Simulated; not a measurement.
# Pt: scans of the energy surface, part 2 of 2

Aim: for Pt, get the zone-centre phonons and trace the energy along mode 4.

DFT PBEsol, scalar-relativistic, plane waves, PAW.

## 8. At x = 0.030 Å

The COD entry's cell or inner coordinates are ideal or old and differ from later refinements, so a difference from it is no clean test against experiment.

The input, input.yaml:

```yaml
crystal:
  lattice:
    - [0.0, -1.9590303455, -1.9590303455]
    - [-1.9590303455, 0.0, -1.9590303455]
    - [1.9590303455, 1.9590303455, -3.9180606911]
  atoms:
    - { symbol: Pt, position: [0.4937483641, 0.4937483641, 0.4999995342] }
    - { symbol: Pt, position: [0.0062516359, 0.0062516359, 4.658e-07] }
basis:
  ecutwfc: 420
kpoints:
  mp_grid: { grid: [24, 24, 26] }
hamiltonian:
  xc: pbesol
scf:
  occupations: { method: gaussian, width: 0.15 }
output:
  forces: true
  stress: true
  eigenvalues: true
```

On the command line:

```
$ dft run input.yaml --threads 2 --pin off --max-ram 5120MiB --backend cpu --events-out ev --progress --plain --runs-dir out
```

Log (excerpt; [...] marks lines left out):

```text
Warning: RAYON_NUM_THREADS=2 ignored (pool sized by the plan → 2); use --threads N
[...]
Pseudopotentials: kind: paw
Pseudopotential: Pt, paw, valence charge 18, recommended cutoff 420 eV (normal), Pt.paw
Functional definition: PBEsol
[...]
Crystal: 2 atoms, lattice volume = 30.073 Å³
Basis set: ecut = 420 eV, 585 PW (Γ), exchange–correlation on 40×40×72 points (8 copies of the dense FFT grid, shifted against one another)
Bands: 22, of which v1, the nominal top of the filled ones, is band 18 counted from 1 (17 counted from 0)
Symmetry: 4 space group operations
Space group: C2/m (ITA 12), of the structure as read, at distance tolerance 3.1e-5 Å
k-points: 3914 of 14976
[...]
SCF iter   1: F=—  HF=-24767.656482 eV  |F-HF|=—  |Δ(HF+E_count)|=         —  Δρ=6.84e-3  dr2=1.10e-2  ethr=1.77e-3  ⟨swp⟩=4.9  Hψ=327922  notcnv=0
[...]
SCF iter   6: F=-24767.654983 eV  HF=-24767.654983 eV  |F-HF|=1.21e-9  |Δ(HF+E_count)|=   2.27e-8  Δρ=6.08e-6  dr2=6.67e-9  ethr=2.78e-10  ⟨swp⟩=4.0  Hψ=282549  notcnv=0
[...]
SCF converged after 6 iterations
Free energy (F): -24767.654983 eV
[...]
E sigma→0 (E₀):  -24767.633613 eV
Entropy (-TS):   -0.042739 eV (-21.369 meV/atom)
Fermi energy:    23.318426 eV
[...]
--- Forces (eV/Å), atoms counted from 1 ---
  atom   1  Pt    -0.07987084    -0.07987084    -0.15788283
  atom   2  Pt     0.07987084     0.07987084     0.15788283
[...]
--- Stress (GPa, compression-positive) ---
        0.265419       0.161208      -0.063916
        0.161208       0.265419      -0.063916
       -0.063916      -0.063916       0.099936
  P = ⅓ Tr σ = 0.2103 GPa (2.103 kbar)
--- Band table (eV; the first three rows and the last of 3914) ---
  k-point 0: bands = ["-75.2498", "-75.2158", "-29.6790", "-29.2667", "-29.2653", "-29.1968", "-29.1967", "-29.1956", "12.9819", "15.9070", "19.4245", "19.4290", "19.4749", "19.4880", "19.4921", "21.6731", "21.6748", "22.7486", "23.3498", "23.3597", "29.1569", "37.4504"]
[...]
```

Run time: 55 s. Hardware: 2 threads of Intel Xeon Platinum 8375C at 2.90GHz (Ice Lake), shared host; peak memory 2.1 GiB.

## 9. Point x = 0.105 Å

Changes to input.yaml since step 8:

```diff
@@ -6,4 +6,4 @@
   atoms:
-    - { symbol: Pt, position: [0.4937483641, 0.4937483641, 0.4999995342] }
-    - { symbol: Pt, position: [0.0062516359, 0.0062516359, 4.658e-07] }
+    - { symbol: Pt, position: [0.4781192742, 0.4781192742, 0.4999983697] }
+    - { symbol: Pt, position: [0.0218807258, 0.0218807258, 1.6303e-06] }
 basis:
```

On the command line:

```
$ dft run input.yaml --threads 2 --pin off --max-ram 5120MiB --backend cpu --events-out ev --progress --plain --runs-dir out
```

Log (excerpt; [...] marks lines left out):

```text
Warning: RAYON_NUM_THREADS=2 ignored (pool sized by the plan → 2); use --threads N
[...]
[... 3 set-up lines as earlier in the session ...]
[...]
Crystal: 2 atoms, lattice volume = 30.073 Å³
Basis set: ecut = 420 eV, 585 PW (Γ), exchange–correlation on 40×40×72 points (8 copies of the dense FFT grid, shifted against one another)
Bands: 22, of which v1, the nominal top of the filled ones, is band 18 counted from 1 (17 counted from 0)
[... 2 set-up lines as earlier in the session ...]
k-points: 3914 of 14976
[...]
SCF iter   1: F=—  HF=-24767.596550 eV  |F-HF|=—  |Δ(HF+E_count)|=         —  Δρ=7.54e-3  dr2=1.24e-2  ethr=1.77e-3  ⟨swp⟩=4.9  Hψ=327014  notcnv=0
[...]
SCF iter   6: F=-24767.594788 eV  HF=-24767.594788 eV  |F-HF|=1.06e-9  |Δ(HF+E_count)|=   2.54e-8  Δρ=6.19e-6  dr2=7.32e-9  ethr=2.78e-10  ⟨swp⟩=4.0  Hψ=280138  notcnv=0
[...]
SCF converged after 6 iterations
Free energy (F): -24767.594788 eV
[...]
E sigma→0 (E₀):  -24767.573639 eV
Entropy (-TS):   -0.042297 eV (-21.148 meV/atom)
Fermi energy:    23.316237 eV
[...]
--- Forces (eV/Å), atoms counted from 1 ---
  atom   1  Pt    -0.25923613    -0.25923613    -0.44019922
  atom   2  Pt     0.25923613     0.25923613     0.44019922
[...]
--- Stress (GPa, compression-positive) ---
        1.962135       2.189894      -1.113236
        2.189894       1.962135      -1.113236
       -1.113237      -1.113237       0.183672
  P = ⅓ Tr σ = 1.3693 GPa (13.693 kbar)
--- Band table (eV; the first three rows and the last of 3914) ---
  k-point 0: bands = ["-75.2489", "-75.2129", "-29.6932", "-29.2713", "-29.2541", "-29.2030", "-29.1906", "-29.1861", "12.9842", "15.9285", "19.3739", "19.4330", "19.4862", "19.5290", "19.5748", "21.6268", "21.6363", "22.7564", "23.1804", "23.2951", "29.1879", "37.5836"]
[...]
```

Run time: 46 s. Hardware: 2 threads of Intel Xeon Platinum 8375C at 2.90GHz (Ice Lake), shared host; peak memory 2 GiB.

## 10. At x = 0.075 Å

Changes to input.yaml since step 9:

```diff
@@ -6,4 +6,4 @@
   atoms:
-    - { symbol: Pt, position: [0.4781192742, 0.4781192742, 0.4999983697] }
-    - { symbol: Pt, position: [0.0218807258, 0.0218807258, 1.6303e-06] }
+    - { symbol: Pt, position: [0.4843709101, 0.4843709101, 0.4999988355] }
+    - { symbol: Pt, position: [0.0156290899, 0.0156290899, 1.1645e-06] }
 basis:
```

On the command line:

```
$ dft run input.yaml --threads 2 --pin off --max-ram 5120MiB --backend cpu --events-out ev --progress --plain --runs-dir out
```

Log (excerpt; [...] marks lines left out):

```text
[...]
SCF converged after 6 iterations
Free energy (F): -24767.625581 eV
[...]
E sigma→0 (E₀):  -24767.604218 eV
Entropy (-TS):   -0.042727 eV (-21.363 meV/atom)
Fermi energy:    23.317315 eV
[...]
--- Forces (eV/Å), atoms counted from 1 ---
  atom   1  Pt    -0.19267534    -0.19267534    -0.35618815
  atom   2  Pt     0.19267534     0.19267534     0.35618815
[...]
--- Stress (GPa, compression-positive) ---
        1.096657       1.146632      -0.564671
        1.146632       1.096657      -0.564671
       -0.564671      -0.564671       0.114447
  P = ⅓ Tr σ = 0.7693 GPa (7.693 kbar)
--- Band table (eV; the first three rows and the last of 3914) ---
  k-point 0: bands = ["-75.2493", "-75.2143", "-29.6852", "-29.2689", "-29.2601", "-29.1997", "-29.1933", "-29.1913", "12.9830", "15.9171", "19.4281", "19.4284", "19.4560", "19.5073", "19.5322", "21.6488", "21.6567", "22.7524", "23.2692", "23.3296", "29.1711", "37.5141"]
[...]
```

Wall time 46 s (2 threads of Intel Xeon Platinum 8375C at 2.90GHz (Ice Lake), shared host); peak memory 2 GiB.

## 11. x = 0.045 Å

Changes to input.yaml since step 10:

```diff
@@ -6,4 +6,4 @@
   atoms:
-    - { symbol: Pt, position: [0.4843709101, 0.4843709101, 0.4999988355] }
-    - { symbol: Pt, position: [0.0156290899, 0.0156290899, 1.1645e-06] }
+    - { symbol: Pt, position: [0.4906225461, 0.4906225461, 0.4999993013] }
+    - { symbol: Pt, position: [0.0093774539, 0.0093774539, 6.987e-07] }
 basis:
```

On the command line:

```
$ dft run input.yaml --threads 2 --pin off --max-ram 5120MiB --backend cpu --events-out ev --progress --plain --runs-dir out
```

Log (excerpt; [...] marks lines left out):

```text
[...]
SCF converged after 6 iterations
Free energy (F): -24767.647770 eV
[...]
E sigma→0 (E₀):  -24767.626388 eV
Entropy (-TS):   -0.042763 eV (-21.382 meV/atom)
Fermi energy:    23.318158 eV
[...]
--- Forces (eV/Å), atoms counted from 1 ---
  atom   1  Pt    -0.11881285    -0.11881285    -0.23129911
  atom   2  Pt     0.11881285     0.11881285     0.23129911
[...]
--- Stress (GPa, compression-positive) ---
        0.469366       0.401013      -0.184566
        0.401013       0.469366      -0.184566
       -0.184566      -0.184566       0.099679
  P = ⅓ Tr σ = 0.3461 GPa (3.461 kbar)
--- Band table (eV; the first three rows and the last of 3914) ---
  k-point 0: bands = ["-75.2496", "-75.2154", "-29.6804", "-29.2672", "-29.2641", "-29.1975", "-29.1956", "-29.1948", "12.9821", "15.9094", "19.4254", "19.4355", "19.4638", "19.4926", "19.5019", "21.6669", "21.6705", "22.7495", "23.3303", "23.3526", "29.1602", "37.4658"]
[...]
```

Run time: 45 s. Hardware: 2 threads of Intel Xeon Platinum 8375C at 2.90GHz (Ice Lake), shared host; peak memory 2 GiB.

## 12. At x = 0.015 Å

Changes to input.yaml since step 11:

```diff
@@ -6,4 +6,4 @@
   atoms:
-    - { symbol: Pt, position: [0.4906225461, 0.4906225461, 0.4999993013] }
-    - { symbol: Pt, position: [0.0093774539, 0.0093774539, 6.987e-07] }
+    - { symbol: Pt, position: [0.496874182, 0.496874182, 0.4999997671] }
+    - { symbol: Pt, position: [0.003125818, 0.003125818, 2.329e-07] }
 basis:
```

On the command line:

```
$ dft run input.yaml --threads 2 --pin off --max-ram 5120MiB --backend cpu --events-out ev --progress --plain --runs-dir out
```

Log (excerpt; [...] marks lines left out):

```text
[...]
SCF converged after 6 iterations
Free energy (F): -24767.659374 eV
[...]
E sigma→0 (E₀):  -24767.638016 eV
Entropy (-TS):   -0.042718 eV (-21.359 meV/atom)
Fermi energy:    23.318584 eV
[...]
--- Forces (eV/Å), atoms counted from 1 ---
  atom   1  Pt    -0.04013391    -0.04013391    -0.08004428
  atom   2  Pt     0.04013391     0.04013391     0.08004428
[...]
--- Stress (GPa, compression-positive) ---
        0.141297       0.015992       0.008857
        0.015992       0.141297       0.008857
        0.008857       0.008857       0.101124
  P = ⅓ Tr σ = 0.1279 GPa (1.279 kbar)
--- Band table (eV; the first three rows and the last of 3914) ---
  k-point 0: bands = ["-75.2499", "-75.2160", "-29.6781", "-29.2664", "-29.2660", "-29.1974", "-29.1964", "-29.1961", "12.9817", "15.9055", "19.4240", "19.4251", "19.4815", "19.4852", "19.4862", "21.6770", "21.6775", "22.7481", "23.3615", "23.3640", "29.1550", "37.4410"]
[...]
```

Run time: 44 s. Hardware: 2 threads of Intel Xeon Platinum 8375C at 2.90GHz (Ice Lake), shared host; peak memory 2 GiB.

## 13. The scan collected

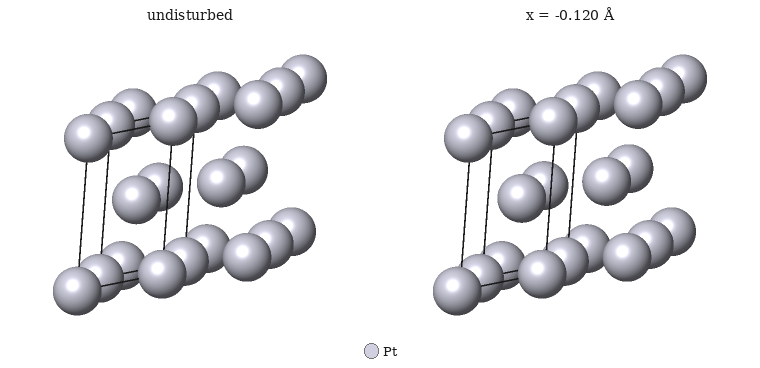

The undisturbed cell and the costliest point of the scan, at one scale, with neighbouring cells.

The scan, with free energies counted from the undisturbed cell:

```
 x (Å)  ΔE (meV/cell)  force along the mode (eV/Å)  pressure (GPa)
-0.120           83.9                        1.233             1.7
-0.060           23.0                        0.742             0.5
 0.000            0.0                        0.000             0.1
 0.015            1.5                       -0.196             0.1
 0.030            5.9                       -0.388             0.2
 0.045           13.1                       -0.572             0.3
 0.075           35.3                       -0.896             0.8
 0.090           49.7                       -1.030             1.0
 0.105           66.1                       -1.142             1.4
```

Not run, since symmetry makes them alike: 0.120 repeats -0.120, -0.090 repeats 0.090, 0.060 repeats -0.060, -0.030 repeats 0.030. Energy, pressure and gap are the same there.

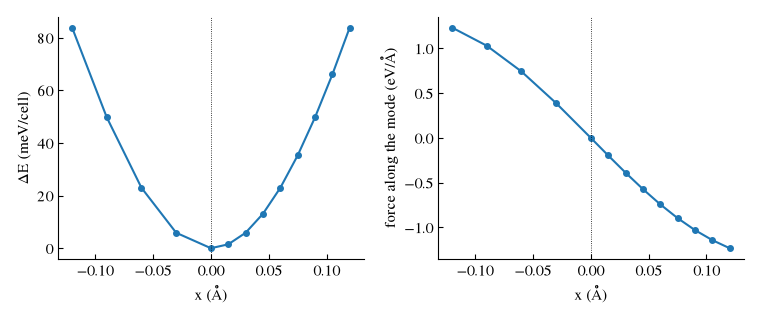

ΔE and force along the mode along the scan; points alike by symmetry are filled in.

## 14. Outcome

This closing draws on all 2 parts.

```
                                                               quantity                 value
                                                                  modes  6 from 0 to 198 cm⁻¹
                   harmonic wavenumber of the mode (frozen normal mode)               96 cm⁻¹
the same from the force at an amplitude of 0.015 Å (frozen normal mode)               95 cm⁻¹
```

In words: Normal modes: the cell is stable against its own zone-centre modes, which says nothing of other wave vectors. Frozen normal mode: the force at the smallest amplitude gives 95 cm⁻¹ against 96 cm⁻¹ from the phonon run, so the curve is close to a parabola there. The undisturbed cell stays the lowest of the sampled points. Spin-orbit coupling is left out for Pt.
